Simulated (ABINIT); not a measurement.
Related calculations, starting from GaN (P6_3mc).

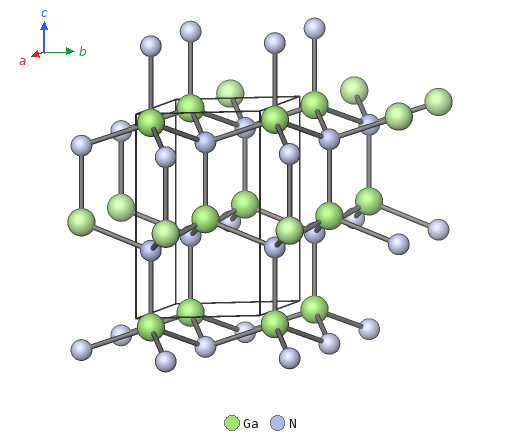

The structure (gallium green, nitrogen light blue). 2×2×1 cells are drawn. Some periodic images of atoms are drawn too.

The database entry behind the starting cell has ideal inner coordinates that were not refined, so it need not match the best structure at ambient conditions.

```
Ga N
1.0
     3.19000    0.00000    0.00000
    -1.59500    2.76262    0.00000
     0.00000    0.00000    5.18900
Ga N
2 2
Direct
  0.66667 0.33333 0.00000
  0.33333 0.66667 0.50000
  0.66667 0.33333 0.37500
  0.33333 0.66667 0.87500
```

The cell and positions come from the Crystallography Open Database and are kept as given unless a step says otherwise.

One G0W0 run on LDA (3×3×2 mesh, 183 bands, screening to 179.6 eV, Godby-Needs plasmon pole) corrected all points of the mesh. The rows give the lowest empty level at some of them and its correction, each set counted from its own valence top. Program: ABINIT 10.8.3.

```
              k point  LDA level (eV)  correction (eV)
                    Γ           1.916            1.073
(0.000, 0.000, 0.500)           4.177            1.266
(0.333, 0.000, 0.500)           4.766            1.177
(0.333, 0.333, 0.500)           6.315            1.352
```

Question: Fit the values against the LDA level by a straight line and predict the withheld point, (0.333, 0.333, 0.000) (LDA level = 4.996). How good is the prediction?

Least squares: the means are x = 4.293 and y = 1.217 eV; Σ(x − x̄)(y − ȳ) = 0.5901 and Σ(x − x̄)² = 9.977, so the slope is 0.05914.

correction: 0.963 +0.0591 x eV, with an r.m.s. residual of 0.045 eV. It predicts 1.259 eV; the run gave 1.016 eV, a miss of −0.243 eV, 72 % of the range of the series. The form is too simple for this series.

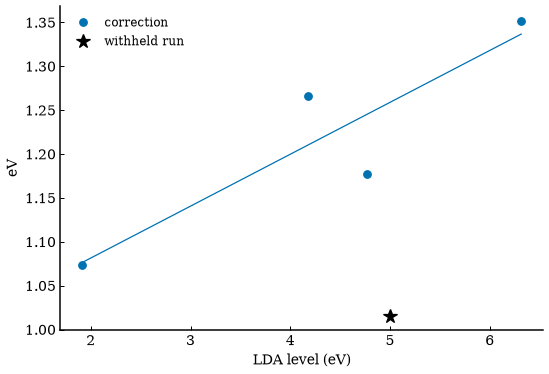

The fit and the withheld run.

A rigid shift has slope zero. Here the lowest empty band is stretched by 5.9 %, and over these points the correction spans 0.34 eV. The scatter about the line shows that the correction follows the character of each state, not its energy alone.

Limits: not at the basis limit; no spin-orbit coupling; coarse k mesh.

Wall times in the study that this comes from, which may hold more runs than are used here (ABINIT, LDA, GaN, 4 atoms, cutoff 45 Ha), all on 8 MPI ranks of Arm Neoverse N1, shared host:

| run | k-mesh | bands | screening cutoff | frequencies | wall time |
| --- | --- | --- | --- | --- | --- |
| SCF | 6×6×4 | – | – | – | 34 s |
| states at fixed density | 3×3×2 | 191 | – | – | 98 s |
| screening | 3×3×2 | 183 | 6.6 Ha | plasmon pole | 56 s |
| G0W0 self-energy | 3×3×2 | 183 | 6.6 Ha | plasmon pole | 1.8 min |

Each time is that of one step. Some steps read the files of earlier runs, which need not all be listed here.

[Paths, hosts, dates, memory and timing lines, banners, echoed tables and standing remarks are left out of the program output.]

[Logs are printed without paths, hosts, clocks, repeated set-up lines and the standing remarks that a program may print on its own settings, such as how far it seeks lower states.]

[Runs of the session that timed out or met a known fault of the program may be left out.]

[Hosts, paths, dates, database ids (printed as entryN), source tags and the programs' standing remarks are cut or masked in the printed files.]

[G0W0 gaps are taken among the corrected bands and points alone; a level outside them can change the order at an edge.]

[Where the unnamed code stands beside ABINIT at settings called matched, ABINIT's density can come from a denser mesh and the files from another edition; pairs whose starting gaps differed by over 0.03 eV were left out, so agreement reads better than it is.]
